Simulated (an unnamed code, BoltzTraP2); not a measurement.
# Carriers in GaN

Wanted: the gap, valleys, effective masses and constant-relaxation-time transport of GaN.

Program: the unnamed code. Level of theory: DFT PBEsol, scalar-relativistic, plane waves, PAW. Results are calculated unless marked as measured.

The experiments to compare with:

For GaN, wurtzite (quoted literature value, sample not specified), “Momentum selectivity and anisotropy effects in the nitrogen K-edge resonant inelastic X-ray scattering from GaN” (2004, arxiv:cond-mat/0412304) quotes earlier work: band gap (experimental optical band gap (direct, Gamma)) 3.4 eV [Rounded literature optical gap quoted in passing for comparison with the calculation …].

For GaN, wurtzite (literature value used as model input), “Temperature dependent photon emission spectra of free excitons in phonon field of GaN” (2005, arxiv:cond-mat/0501724) quotes earlier work: effective mass (electron effective mass, quoted measured value) 0.2 m0 [literature value quoted in passing as well measured; method, direction and temperature …].

Report form: the programs' logs are mostly left out.

The database entry behind the starting cell differs from later determinations by our own check (about 0.3 % short, ideal inner coordinate), so it need not match the best structure at ambient conditions.

## Step 1: Set-up

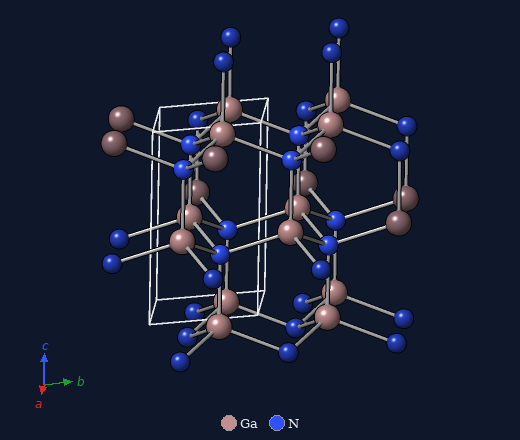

Start, viewed slightly off an axis; gallium pink, nitrogen blue. 2×2×1 cells are drawn. Some periodic images of atoms are drawn too.

## Step 2: A first look on a coarse mesh

A coarse mesh with broad smearing shows cheaply whether there is a gap and how far the cell is from rest. The later settings follow from it.

input.yaml

```yaml
crystal:
  lattice:
    - [3.18, 0.0, 0.0]
    - [-1.59, 2.753961, 0.0]
    - [0.0, 0.0, 5.166]
  atoms:
    - { symbol: Ga, position: [0.333333, 0.666667, 0.0] }
    - { symbol: Ga, position: [0.666667, 0.333333, 0.5] }
    - { symbol: "N", position: [0.333333, 0.666667, 0.375] }
    - { symbol: "N", position: [0.666667, 0.333333, 0.875] }
kpoints:
  mp_grid: { grid: [6, 6, 4] }
hamiltonian:
  xc: pbesol
scf:
  occupations: { method: gaussian, width: 0.05 }
output:
  forces: true
  stress: true
  eigenvalues: true
```

On the command line:

```bash
> dft run input.yaml --threads 4 --pin off --max-ram 9216MiB --backend cpu --events-out ev --progress --plain --runs-dir out
```

It took 0.65 s on 4 threads of Arm Neoverse V2, shared host; peak memory 0.32 GiB; 2 s of CPU time.

A gap read on the k-mesh alone can miss the band edges.

This step gave:

- free energy: -8245.6867 eV
- pressure: 1.013 GPa
- energy per atom: -2061.4217 eV
- volume per atom: 11.31 Å³
- VBM k: 0, 0, 0
- CBM k: 0, 0, 0
- gap on the ground-state mesh: 1.906 eV
- direct gap on the ground-state mesh: 1.906 eV

Force by atom:

```tsv
atom	x (eV/Å)	y (eV/Å)	z (eV/Å)	size
Ga1	0.000	0.000	-0.133	0.133
Ga2	0.000	0.000	-0.133	0.133
N3	0.000	0.000	0.133	0.133
N4	0.000	0.000	0.133	0.133
```

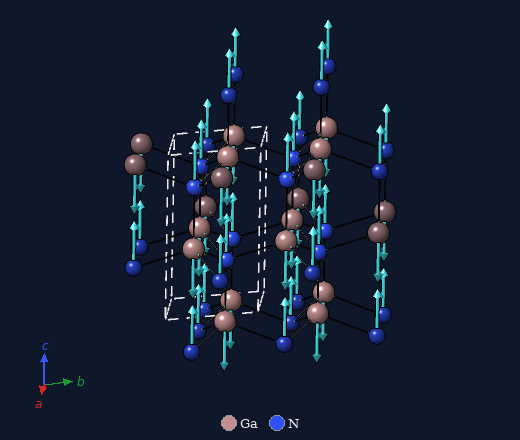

Force as arrows, the longest 0.133 eV/Å. 2×2×1 cells are drawn. Some periodic images of atoms are drawn too.

The cell starts compressed (1.0 GPa), and the mesh shows a gap of 1.91 eV.

## Step 3: The cell as tabulated

The cell keeps its given size, so that the results do not carry the functional's error in volume. The ions relax in it.

input.yaml, the sections that differ from step 2:

```yaml
kpoints:
  mp_grid: { grid: [12, 12, 6] }
scf:
  occupations: { method: gaussian, width: 0.02 }
output:
  forces: true
  stress: true
  eigenvalues: true
  populations: true
  write_density: true
  write_potential: true
  elf: true
  volumetric_format: npy
relax:
  adjacent_minimum: "off"
  f_tol: 0.001
  max_steps: 60
# crystal, hamiltonian: as in step 2
```

Run time: 8 s. Hardware: 4 threads; peak memory 0.42 GiB.

Relaxation path:

```tsv
step	energy less that of the first step (eV)	largest force component (eV/Å)
1	0.0000	0.1330
2	-0.0007	0.0928
3	-0.0014	0.0028
4	-0.0014	0.0028
5	-0.0014	0.0003
```

The run keeps the 12 symmetry operations that it works with, so distortions that break them were not tested.

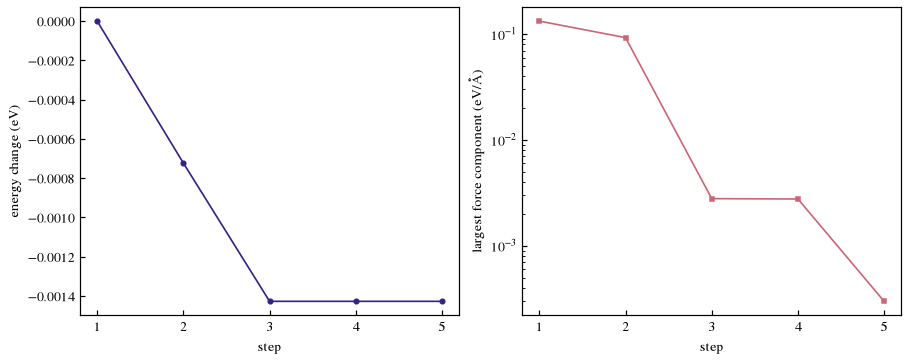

Energy and largest force along the relaxation.

Final coordinates:

```xyz
4
Lattice="3.1800 0.0000 0.0000 -1.5900 2.7540 0.0000 0.0000 0.0000 5.1660" Properties=species:S:1:pos:R:3 pbc="T T T"
Ga    0.0000    1.8360   -0.0054
Ga    1.5900    0.9180    2.5776
N     0.0000    1.8360    1.9427
N     1.5900    0.9180    4.5257
```

Numbers from this step:

* free energy: -8245.6932 eV
* pressure: 1.028 GPa
* energy per atom: -2061.4233 eV
* gap on the ground-state mesh: 1.921 eV
* direct gap on the ground-state mesh: 1.921 eV

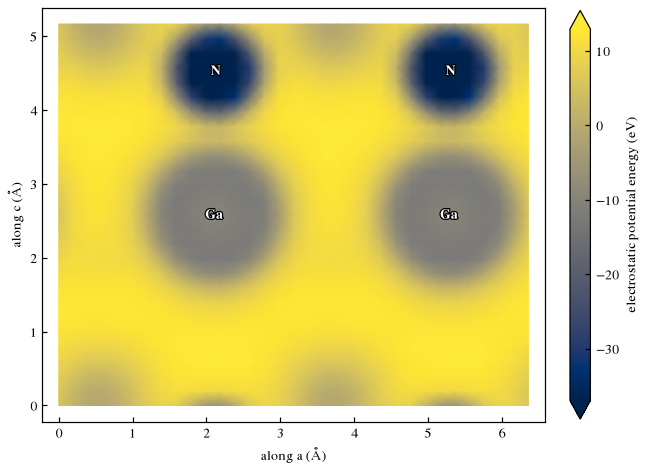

Electrostatic potential energy in the ac plane at fractional y = 0.333, with atoms of Ga and N within 0.2 Å of it. With pseudopotentials it is smooth inside the atoms' cores, unlike the true potential.

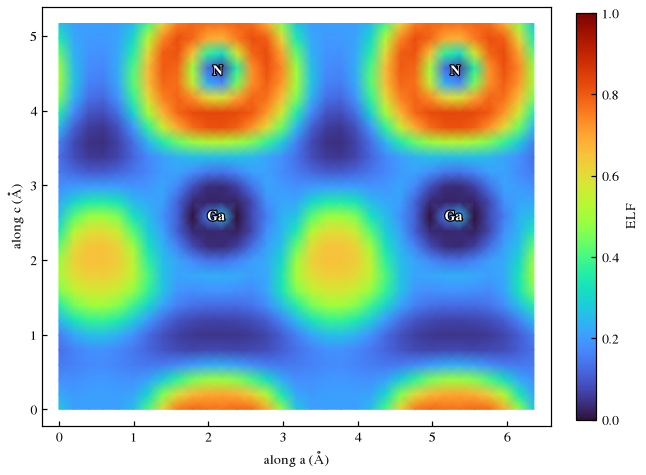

ELF in the ac plane at fractional y = 0.333, with atoms of Ga and N within 0.2 Å of it. It is the smooth field of the valence electrons, not physical close to the nuclei.

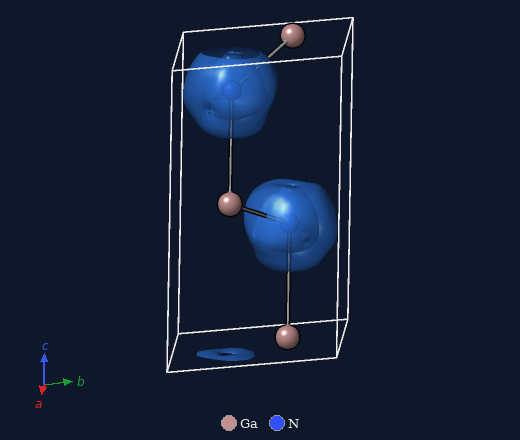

Surface of ELF = 0.77.

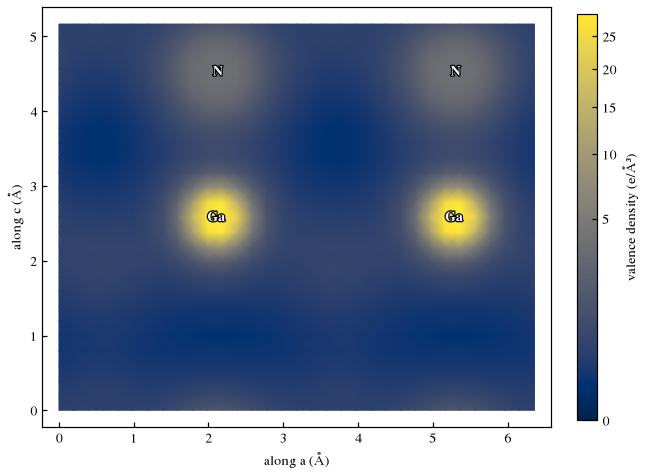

Valence density in the ac plane at fractional y = 0.333, with atoms of Ga and N within 0.2 Å of it. It is the smooth field of the valence electrons, not physical close to the nuclei. The colour scale is stretched toward low values.

From the first step to the last the energy fell by 0.001 eV, and the largest move was 0.005 Å (Ga2 and 3 other atoms alike).

## Step 4: Band mesh and path

A mesh of 24×24×12 points at fixed density shows where the extrema lie and feeds the interpolation.

input.yaml

```yaml
crystal:
  lattice:
    - [3.1800001247, 0.0, 0.0]
    - [-1.5900000623, 2.753960892, 0.0]
    - [0.0, 0.0, 5.166]
  atoms:
    - { symbol: Ga, position: [0.3333333333, 0.6666666667, -0.0010513038] }
    - { symbol: Ga, position: [0.6666666667, 0.3333333333, 0.4989486962] }
    - { symbol: "N", position: [0.3333333333, 0.6666666667, 0.3760513038] }
    - { symbol: "N", position: [0.6666666667, 0.3333333333, 0.8760513038] }
kpoints:
  mp_grid: { grid: [12, 12, 6] }
  band_path:
    path:
      - [[0.0, 0.0, 0.0], [0.5, 0.0, 0.0], [0.33333333, 0.33333333, 0.0], [0.0, 0.0, 0.0], [0.0, 0.0, 0.5], [0.5, 0.0, 0.5], [0.33333333, 0.33333333, 0.5], [0.0, 0.0, 0.5]]
      - [[0.5, 0.0, 0.5], [0.5, 0.0, 0.0]]
      - [[0.33333333, 0.33333333, 0.5], [0.33333333, 0.33333333, 0.0]]
    npoints: 8
hamiltonian:
  xc: pbesol
scf:
  occupations: { method: gaussian, width: 0.01 }
  n_extra_bands: 10
output:
  eigenvalues: true
  boltztrap: { nscf_kmesh: [24, 24, 12] }
checkpoint:
  read: start.run
  write: ck
  compress: false
  write_wavefunctions: false
  write_every: 100000
```

Run time: 11 s. Hardware: 4 threads; peak memory 0.48 GiB.

This step gave:

```
free energy : -8245.6931 eV
```

Electronic bands along the path, in eV, zero at the Fermi level of the run; v1 is the highest filled band, c1 the lowest empty one:

```tsv
point	v4	v3	v2	v1	c1	c2	c3
Γ	-2.02	-0.99	-0.96	-0.96	0.96	3.25	8.21
M	-5.25	-3.77	-3.22	-1.98	3.98	4.58	5.02
K	-6.37	-4.00	-4.00	-3.74	4.07	6.88	6.88
Γ	-2.02	-0.99	-0.96	-0.96	0.96	3.25	8.21
A	-1.50	-1.50	-1.50	-1.50	3.27	3.27	7.46
L	-2.95	-2.95	-2.88	-2.88	3.37	3.37	6.78
H	-5.26	-5.26	-2.45	-2.45	5.44	5.44	6.27
A	-1.50	-1.50	-1.50	-1.50	3.27	3.27	7.46
jump to L	-2.95	-2.95	-2.88	-2.88	3.37	3.37	6.78
M	-5.25	-3.77	-3.22	-1.98	3.98	4.58	5.02
jump to H	-5.26	-5.26	-2.45	-2.45	5.44	5.44	6.27
K	-6.37	-4.00	-4.00	-3.74	4.07	6.88	6.88
```

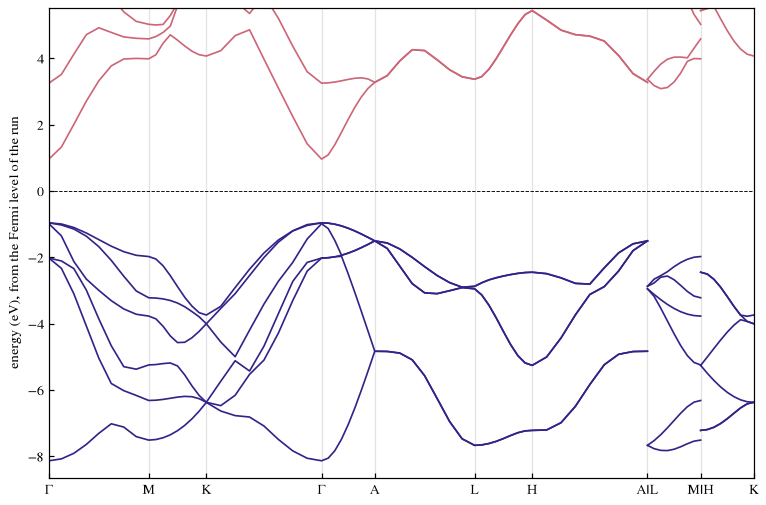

Electronic bands along the path; lines of filled and empty bands in two colours.

On this path the gap is direct, 1.92 eV, with the valence top at Γ and the conduction bottom at Γ.

## Step 5: Effective masses

The curvature is taken from levels at small steps around each extremum, in 13 directions and at two step lengths.

input.yaml, the sections that differ from step 4:

```yaml
kpoints:
  mp_grid: { grid: [12, 12, 6] }
output:
  eigenvalues: true
  eigenstates:
    kpoints:
      - [0.0, 0.0, 0.0]
      - [0.004048902, -0.002024451, 0.0]
      - [0.0, 0.003506452, 0.0]
      - [0.0, 0.0, 0.006577555]
      - [0.002863006, 0.001047933, 0.0]
      - [0.002863006, -0.003910939, 0.0]
      - [0.002863006, -0.001431503, 0.004651034]
      - [0.002863006, -0.001431503, -0.004651034]
      [... 98 more points cut here ...]
# crystal, hamiltonian, scf, checkpoint: as in step 4
```

Run time: 4.6 s. Hardware: 4 threads; peak memory 0.41 GiB.

Numbers from this step:

```
gap                             : 1.921 eV
least direct gap at the extrema : 1.921 eV
```

Principal masses from central differences at 0.008 and 0.03 1/Å; none where several bands meet, where no mass tensor could be fitted or where the gap at the point is too small for a parabola. Band extrema:

```tsv
band	point	k1	k2	k3	valleys in the zone	degeneracy	E - E_VBM (eV)	direct gap there (eV)	m1 (m_e)	m2 (m_e)	m3 (m_e)	DOS mass of one valley (m_e)	conductivity mass (m_e)	non-parabolicity (1/eV)
conduction	Γ	0	0	0	1	1	1.921	1.921	0.159	0.175	0.175	0.17	0.17	-
valence	Γ	0	0	0	1	2	0	1.921	-	-	-	-	-	-
```

Cartesian directions of the cell; blank where a level close by bends the branch within the step. Directional masses, by row:

```tsv
band	point	branch from the edge	offset from the edge (eV)	m along 100 (m_e)	m along 010 (m_e)	m along 001 (m_e)	m along 110 (m_e)	m along 101 (m_e)	m along 011 (m_e)	m along 111 (m_e)
conduction	Γ	1	0	0.175	0.175	0.159	0.175	0.167	0.167	0.17
valence	Γ	1	0	2.06	2.16	1.98	2.1	2.05	2.05	2.07
valence	Γ	2	0	0.171	0.17	1.98	0.172	0.305	0.305	0.246
valence	Γ	3	0.0261	-	-	0.0997	-	-	-	-
```

Band alignment, in eV, zero at the valence-band maximum:

```tsv
	energy (eV)
conduction Γ	1.92
valence Γ	0.00
valence Γ	0.00
valence Γ	-0.03
```

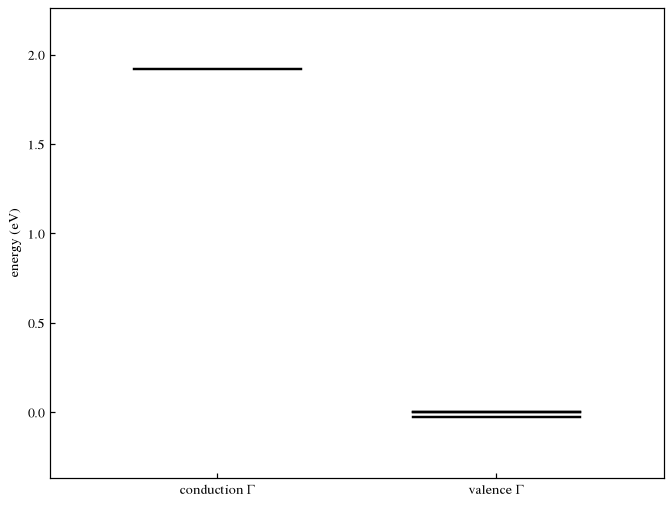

Band alignment.

The refined gap is 1.921 eV, within a few meV of the value on the ground-state mesh.

[end of part 1 of 2]

[Launcher and loader lines and one remark on files are left out of these logs.]

[Logs are printed without paths, hosts, clocks, repeated set-up lines and the standing remarks that a program may print on its own settings, such as how far it seeks lower states.]

[Hosts, paths, dates, database ids (printed as entryN), source tags and the programs' standing remarks are cut or masked in the printed files.]
